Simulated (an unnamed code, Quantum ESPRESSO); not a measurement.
# GaP (F-43m): modes at Γ and the response to a field, part 3 of 3

Aim: the zone-centre modes of GaP (F-43m).

Quantum ESPRESSO 7.5; DFT LDA, scalar-relativistic, plane waves, PseudoDojo norm-conserving pseudopotentials.

So far. Step 6 (Modes with the sum rule): The rule moves no optical mode by more than 0.1 cm⁻¹. Step 7 (Modes along a direction of q (1 0 0)): The field moves one mode, from 365 to 395 cm⁻¹; the others stay.

## 8. A second program

A second program on the same cell, potentials, cutoff and meshes tests the implementation of the phonon response, not its convergence. Its field response is summed in its own way. Its k mesh is centred on Γ.

This step: DFT LDA, scalar-relativistic, plane waves, PseudoDojo norm-conserving pseudopotentials (unnamed code).

input.yaml

```yaml
crystal:
  lattice:
    - [-2.6936486817, 0.0, 2.6936486817]
    - [0.0, 2.6936486817, 2.6936486817]
    - [-2.6936486817, 2.6936486817, 0.0]
  atoms:
    - { symbol: Ga, position: [0.0, 0.0, 0.0] }
    - { symbol: P, position: [0.25, 0.25, 0.25] }
kpoints:
  mp_grid: { grid: [8, 8, 8] }
hamiltonian:
  xc: lda
  pseudopotentials: { kind: nc, accuracy: standard }
scf:
  occupations: { method: fixed }
output:
  eigenvalues: true
basis:
  ecutwfc: 1088.455
phonons:
  method: dfpt
  dielectric: true
  rigid_motions: translations
  raman: true
```

On the command line:

```sh
dft run input.yaml --threads 4 --pin off --max-ram 8192MiB --backend cpu --events-out ev --progress --plain --runs-dir out
```

What it wrote:

```text
Warning: basis.ecutwfc = 1088.455 eV is below the records' recommended 1088.45545 eV, and the density's cutoff is lower with it unless basis.ecutrho_ratio is high enough to keep the records' density cutoff: compare with a run at a higher cutoff
Engine: dft, aarch64-unknown-linux-gnu
Pseudopotentials: kind: nc
Pseudopotential: Ga, nc, valence charge 13, recommended cutoff 1088.45545 eV (normal), Ga.nc.paw (PseudoDojo's, or run here from an input of PseudoDojo's; its table is named by hamiltonian.pseudopotentials.accuracy)
Pseudopotential: P, nc, valence charge 5, recommended cutoff 653.07327 eV (normal), P.nc.paw (PseudoDojo's, or run here from an input of PseudoDojo's; its table is named by hamiltonian.pseudopotentials.accuracy)
Functional definition: SPW92
  exchange = slater_x
  correlation = pw_c
Crystal: 2 atoms, lattice volume = 39.089 Å³
Basis set: ecut = 1088.455 eV, 3143 PW (Γ), exchange–correlation on 90×90×90 points (8 copies of the dense FFT grid, shifted against one another)
Bands: 13, of which v1, the nominal top of the filled ones, is band 9 counted from 1 (8 counted from 0)
Symmetry: 24 space group operations
k-points: 95 of 512 (irreducible under 4 space group operations, time reversal used)
Non-local potential: Ga, projectors of the file, l = 0: 2, l = 1: 2, l = 2: 2
Non-local potential: P, projectors of the file, l = 0: 2, l = 1: 2, l = 2: 2
Initial density: superposition of atomic densities (chi_scale 0.1, normalization cell, long waves kept (reshape's long-wave potential 0.00 eV rms))
Initial wavefunctions: pseudopotential atomic-orbital guess
Functional: x = slater, c = lda
SCF iter   1: F=—  HF=-2268.249662 eV  |F-HF|=—  |Δ(HF+E_count)|=         —  Δρ=3.98e-2  dr2=6.44e-1  ethr=3.10e-3  ⟨swp⟩=5.1  Hψ=6538  notcnv=0  defer=166
preconditioner: auto → none  [insulator: Δε(μ)=1.873 eV  Ē_g=15.524 eV  n_scr=14 (ndim 8)  ℏωp=25.2 eV  f_vac=0.000  ε∞_Penn≈3.6]
SCF iter   2: F=—  HF=-2268.069507 eV  |F-HF|=—  |Δ(HF+E_count)|=   1.80e-1  Δρ=1.73e-2  dr2=7.98e-2  ethr=3.10e-3  ⟨swp⟩=2.3  Hψ=2270  notcnv=0  defer=178
SCF iter   3: F=—  HF=-2268.051912 eV  |F-HF|=—  |Δ(HF+E_count)|=   1.76e-2  Δρ=4.78e-3  dr2=7.20e-3  ethr=4.43e-4  ⟨swp⟩=2.8  Hψ=1760  notcnv=0  defer=176
SCF iter   4: F=—  HF=-2268.050119 eV  |F-HF|=—  |Δ(HF+E_count)|=   1.79e-3  Δρ=8.04e-4  dr2=9.28e-5  ethr=4.00e-5  ⟨swp⟩=2.3  Hψ=1742  notcnv=0  defer=180
SCF iter   5: F=—  HF=-2268.050126 eV  |F-HF|=—  |Δ(HF+E_count)|=   6.66e-6  Δρ=1.24e-4  dr2=1.78e-6  ethr=5.16e-7  ⟨swp⟩=2.7  Hψ=2180  notcnv=0  defer=180
SCF iter   6: F=—  HF=-2268.050175 eV  |F-HF|=—  |Δ(HF+E_count)|=   4.90e-5  Δρ=5.08e-5  dr2=4.32e-7  ethr=9.88e-9  ⟨swp⟩=2.3  Hψ=1963  notcnv=0  defer=48
SCF iter   7: F=—  HF=-2268.050175 eV  |F-HF|=—  |Δ(HF+E_count)|=   1.98e-7  Δρ=4.38e-6  dr2=3.48e-9  ethr=2.40e-9  ⟨swp⟩=2.3  Hψ=1916  notcnv=0  defer=48
SCF iter   8: F=—  HF=-2268.050175 eV  |F-HF|=—  |Δ(HF+E_count)|=   2.71e-9  Δρ=8.87e-7  dr2=2.30e-10  ethr=1.93e-11  ⟨swp⟩=2.0  Hψ=1982  notcnv=0  defer=48
SCF iter   9: F=-2268.050175 eV  HF=-2268.050175 eV  |F-HF|=9.09e-13  |Δ(HF+E_count)|=  1.02e-10  Δρ=3.72e-8  dr2=2.79e-13  ethr=1.00e-12  ⟨swp⟩=9.0  Hψ=8966  notcnv=0
SCF 1 converged in 9 iterations: F = -2268.050175 eV  dr2 = 2.79e-13
DFPT response loops at Γ: preconditioner auto → none (the input reference at scf.mixing.eps_inf says where Resta's filter doesn't serve); β = 0.50; Broyden in place of MSR1
── the response to a field inside a basis, on 10×10×10 k-points: an SCF that follows is theirs, and a resumed run solves both again ──
Bands: 10, of which v1, the nominal top of the filled ones, is band 9 counted from 1 (8 counted from 0)
k-points: 110
Initial density: handed on by an earlier stage of this run
Initial wavefunctions: pseudopotential atomic-orbital guess (no wavefunctions were taken with the density)
Eigensolver: Dense (110 Hₖ)
SCF iter   1: F=—  HF=-2268.049899 eV  |F-HF|=—  |Δ(HF+E_count)|=         —  Δρ=1.30e-4  dr2=5.64e-6  ethr=1.00e-1
preconditioner: auto → none  [insulator: Δε(μ)=1.496 eV  Ē_g=13.281 eV  n_scr=14 (ndim 8)  ℏωp=25.2 eV  f_vac=0.003  ε∞_Penn≈4.6]
SCF iter   2: F=—  HF=-2268.049897 eV  |F-HF|=—  |Δ(HF+E_count)|=   1.50e-6  Δρ=5.51e-5  dr2=3.52e-7  ethr=3.14e-8
SCF iter   3: F=—  HF=-2268.049897 eV  |F-HF|=—  |Δ(HF+E_count)|=   5.08e-9  Δρ=2.25e-5  dr2=5.19e-8  ethr=1.95e-9
SCF iter   4: F=—  HF=-2268.049897 eV  |F-HF|=—  |Δ(HF+E_count)|=   8.42e-9  Δρ=4.04e-6  dr2=1.27e-9  ethr=2.88e-10
SCF iter   5: F=-2268.049897 eV  HF=-2268.049897 eV  |F-HF|=4.09e-12  |Δ(HF+E_count)|=  2.08e-10  Δρ=4.62e-7  dr2=1.93e-11  ethr=7.06e-12
SCF 1 converged in 5 iterations: F = -2268.049897 eV  dr2 = 1.93e-11
DFPT response loops at Γ: mixed as the last ones told, above
DFPT response loops at Γ: mixed as the last ones told, above
WARN: field response: ε∞ stands inside a basis, on 10×10×10 points; the force constants stand on the 8×8×8 k-mesh, whose period is 10.79 times the interband length at k = (0.0000, 0.0000, 0.0000), direct gap 1.894 eV, under 14: take them and everything formed from them as unconverged, and compare with a denser kpoints.mp_grid
SCF converged after 9 iterations
Free energy (F): -2268.050175 eV
Harris-Foulkes:  -2268.050175 eV  (|F-HF|=9.09e-13)
Internal energy: -2268.050175 eV  (E = F + TS)
E sigma→0 (E₀):  -2268.050175 eV
Fermi energy:    7.826468 eV
--- Per-component energies (eV) ---
  E_band       = -48.332304
  E_kinetic    = 1770.998591
  E_local      = -1791.599943  (includes V_loc(G=0)·N_el)
  E_nonlocal   = -1005.152760
  E_hartree    = 702.157595
  E_xc         = -616.409040
  E_vxc        = -426.893398  (∫ρ·V_xc dr)
  E_ewald      = -1328.044618
  E_smearing   = -0.000000  (= −TS)
  E_closure    = 0.000000  (closes the sum)
  Σ components = -2268.050175   (vs F -2268.050175, Δ=0.00e0)
--- Band table (eV; the first three rows and the last of 95) ---
  k-point 0: bands = [... 5 lower, -4.9605, 7.8265, 7.8265, 7.8265, 9.7207, 11.6139, 11.6139, 11.6139]
  k-point 1: bands = [... 5 lower, -4.7487, 6.1440, 7.5797, 7.5797, 10.2952, 11.9819, 11.9819, 12.2525]
  k-point 2: bands = [... 5 lower, -4.1468, 3.8125, 7.1220, 7.1220, 9.9385, 12.5019, 12.5019, 14.1882]
  k-point 94: bands = [... 5 lower, -1.7966, 0.8109, 4.9976, 4.9976, 9.2640, 9.4790, 18.5189, 18.5189]
--- Phonons (Γ-DFPT): 2 representative perturbations + reference, on 95 of 512 k-points (Σ response iterations 6) ---
  k mesh reduced under 4 symmetry operations, with k and −k counted as one. Each operation leaves every solved perturbation unchanged. A smaller set is not considered because the run solves the response to a homogeneous field
  ASR residual: 3.515e-5 → 0.000e0 eV/Å²; symmetrization residual: 2.324e-6 eV/Å²
  ASR residual per site (eV/Å²): 3.51e-5 8.70e-6
  Γ frequencies (cm⁻¹): 0.00 0.00 0.00 365.29 365.29 365.29
  ε∞ (high-frequency dielectric tensor):
       10.674526     0.000000     0.000000
        0.000000    10.674526     0.000000
        0.000000     0.000000    10.674526
  ε⁰ (static dielectric tensor: ions relaxed, cell fixed):
       12.515910    -0.000000     0.000000
       -0.000000    12.515910    -0.000000
        0.000000    -0.000000    12.515910
  ε⁰ − ε∞ (ionic part):
        1.841384    -0.000000     0.000000
       -0.000000     1.841384    -0.000000
        0.000000    -0.000000     1.841384
  softest optical mode at Γ: 365.29 cm⁻¹; the repairs (sum rule, projections) moved no ω² at Γ by more than (0.51 cm⁻¹)²
  Born effective charges Z* (e; rows j = field, columns β = displacement):
    site 0:
         2.04599   -0.00000    0.00000
         0.00000    2.04599   -0.00000
         0.00000    0.00000    2.04599
    site 1:
        -2.04599    0.00000   -0.00000
        -0.00000   -2.04599    0.00000
        -0.00000   -0.00000   -2.04599
  Z* charge neutrality: 8.254e-4 e pre-enforcement
  solved inside a basis spanned on kpoints, on 10×10×10 k-points transformed towards the longest dipole: ε∞ is read to err by 3.2e-2, Z* by 1.5e-2 e (field_mesh: kpoints solves on kpoints); Z* is corrected for what the basis lacks
  Raman tensors (in the event stream and the table raman_tensors.tsv): an entry may err by 7.5e-3 Å², one of the second-order susceptibility by 7.8e-2 pm/V (basis, points and sum rule); their sum over the sites missed zero by 2.271e-6 Å² ahead of its enforcement
  optical modes at Γ without the LO–TO term, one row a degenerate level:
      ω (cm⁻¹)  modes    IR ((D/Å)²/amu)  static Raman (Å⁴/amu)  depolarisation
        365.29      3            13.5094               265.9024           0.750
  optical modes at Γ + LO–TO along q̂ = [1.0000, 0.0000, 0.0000]:
      ω (cm⁻¹)  modes    IR ((D/Å)²/amu)  static Raman (Å⁴/amu)  depolarisation
        365.29      2             9.0062               177.2682           0.750
        395.54      1             4.5031               221.5503           0.750
  optical modes at Γ + LO–TO along q̂ = [0.0000, 1.0000, 0.0000]:
      ω (cm⁻¹)  modes    IR ((D/Å)²/amu)  static Raman (Å⁴/amu)  depolarisation
        365.29      2             9.0062               177.2682           0.750
        395.54      1             4.5031               221.5503           0.750
  optical modes at Γ + LO–TO along q̂ = [0.0000, 0.0000, 1.0000]:
      ω (cm⁻¹)  modes    IR ((D/Å)²/amu)  static Raman (Å⁴/amu)  depolarisation
        365.29      2             9.0062               177.2682           0.750
        395.54      1             4.5031               221.5503           0.750
```

Wall time 2.1 min (4 threads of Arm Neoverse V2, shared host); peak memory 1.2 GiB; 8.2 min of CPU time.

Read from the output:

- sum-rule residual before enforcement: 3.51e-5 eV/Å²
- miss of the charge sum rule: 8.25e-4 e
- estimated error of the dielectric tensor: 0.03165
- estimated error of the Born charges: 0.01476 e
- mean high-frequency dielectric constant: 10.67
- largest Born charge in size (third of the trace): 2.046 e
- mean static dielectric constant: 12.52
- highest mode moved by the LO-TO term: 395.5 cm⁻¹

Transverse modes. Infrared lines, with heights relative to the strongest:

| position (cm⁻¹) | label | IR intensity ((D/Å)²/amu), degenerate modes summed, relative |
| --- | --- | --- |
| 365 | T2 | 100 |

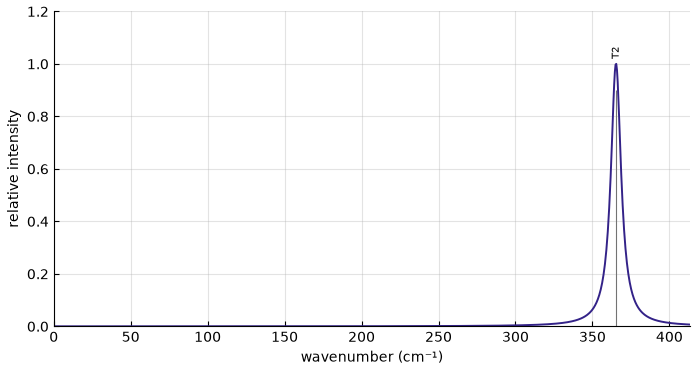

The infrared spectrum, broadened with Lorentzians of width 8 cm⁻¹; bars mark the lines.

Activity x (w_L - w)^4 (n + 1)/w, 532 nm, 300 K. Raman lines, with heights relative to the strongest:

| position (cm⁻¹) | label | Stokes intensity, strongest 100 |
| --- | --- | --- |
| 365 | T2 | 100 |

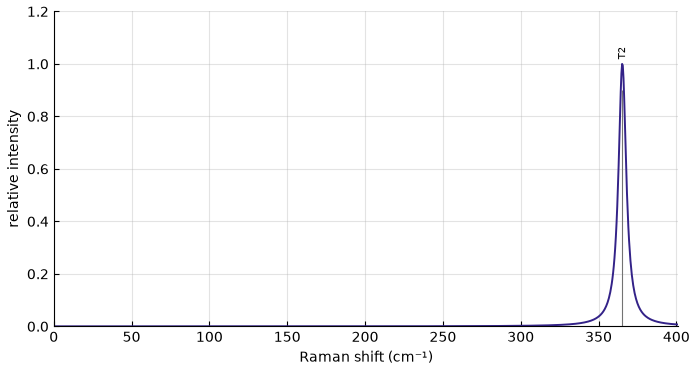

The Raman spectrum, broadened with Lorentzians of width 6 cm⁻¹; bars mark the lines.

The log warns that the force constants on this k mesh are to be taken as unconverged.

## 9. The two compared: QE PseudoDojo and the unnamed code, PseudoDojo

Worked out from the results:

```yaml
root_mean_square_difference: 0.01 cm⁻¹
largest_difference: 0.01 cm⁻¹
```

Frequencies side by side, by row:

| q (reciprocal lattice) | mode | QE PseudoDojo (cm⁻¹) | unnamed code, PseudoDojo (cm⁻¹) |
| --- | --- | --- | --- |
| 0 0 0 | 1 | 0 | 0 |
| 0 0 0 | 2 | 0 | 0 |
| 0 0 0 | 3 | 0 | 0 |
| 0 0 0 | 4 | 365.3 | 365.3 |
| 0 0 0 | 5 | 365.3 | 365.3 |
| 0 0 0 | 6 | 365.3 | 365.3 |

The two runs side by side. Further quantities:

| quantity | QE PseudoDojo | unnamed code, PseudoDojo |
| --- | --- | --- |
| mean ε∞ | 11.59 | 10.68 |
| largest Born charge in size (e; the first before, the second after the charge sum rule) | 2.16 | 2.046 |

At the zone centre the largest difference (acoustic modes at Γ apart) is 0.003 % of the highest mode; ε∞ differs by 8.5 %.

## 10. Summary of results

```yaml
space_group_after_relaxation: F-43m
volume_per_atom: 19.5 Å³
gap_on_the_k_mesh: 1.44 eV
highest_optical_zone_centre_mode_no_lo_to_term: 365.3 cm⁻¹
highest_mode_moved_by_the_lo_to_term_probably_not_converged_in_the_k_mesh: 394.7 cm⁻¹
mean_high_frequency_dielectric_constant_probably_not_converged_in_the_k_mesh: 11.6
largest_born_charge_in_size_third_of_the_trace_probably_not_converged_in_the_k_mesh: 2.16 e
mean_static_dielectric_constant_probably_not_converged_in_the_k_mesh: 13.5
imaginary_optical_modes_at_the_zone_centre_no_q_mesh_in_this_session: none
largest_difference_from_dft_pseudodojo: 0.01 cm⁻¹
```

At the LDA level the optical modes of GaP (F-43m) at the zone centre (no LO-TO term) lie at 365 cm⁻¹. Along the directions run, the highest mode that the macroscopic field moves lies at 395 cm⁻¹. Lattice motion raises the mean dielectric constant from 11.59 to 13.53. The Born charges miss their sum rule by 0.12 e, a sign that the k mesh or the cutoff is short for the field response. The Raman intensities rest on static tensors of the transverse modes; green light lies near or above this gap, where resonance changes them. ε∞, the Born charges and what follows from them are probably not converged in the k mesh. The Lyddane-Sachs-Teller relation holds: (ωLO/ωTO)² is 1.17 and ε₀/ε∞ is 1.17. QE PseudoDojo and the unnamed code, PseudoDojo agree to 0.01 cm⁻¹ (0.003 % of the highest mode compared) on all solved modes but the acoustic ones at Γ, without the LO-TO term. The mean ε∞ is 11.59 against 10.68: the first is summed on the ground state's k mesh, while the unnamed code refines the mesh of its field response. Left out of this account: PBE with PseudoDojo stringent NC, since it is gradient-corrected and no frozen-mode check or second program bears its response out; PW91 with JTH PAW, since it is gradient-corrected and no frozen-mode check or second program bears its response out; revPBE with SG15 NC, since it is gradient-corrected and no frozen-mode check or second program bears its response out. What is said of the levels holds for those shown. These are harmonic frequencies at zero temperature: anharmonic shifts and linewidths and thermal expansion are left out. The unnamed code's log warns that force constants on this k mesh are to be taken as unconverged, an error that the frequencies of both programs share.

[Host names and launcher messages were left out of these logs when they were recorded.]

[Logs are printed without paths, hosts, clocks, repeated set-up lines and the standing remarks that a program may print on its own settings, such as how far it seeks lower states.]

[Hosts, paths, dates, database ids (printed as entryN), source tags and the programs' standing remarks are cut or masked in the printed files.]
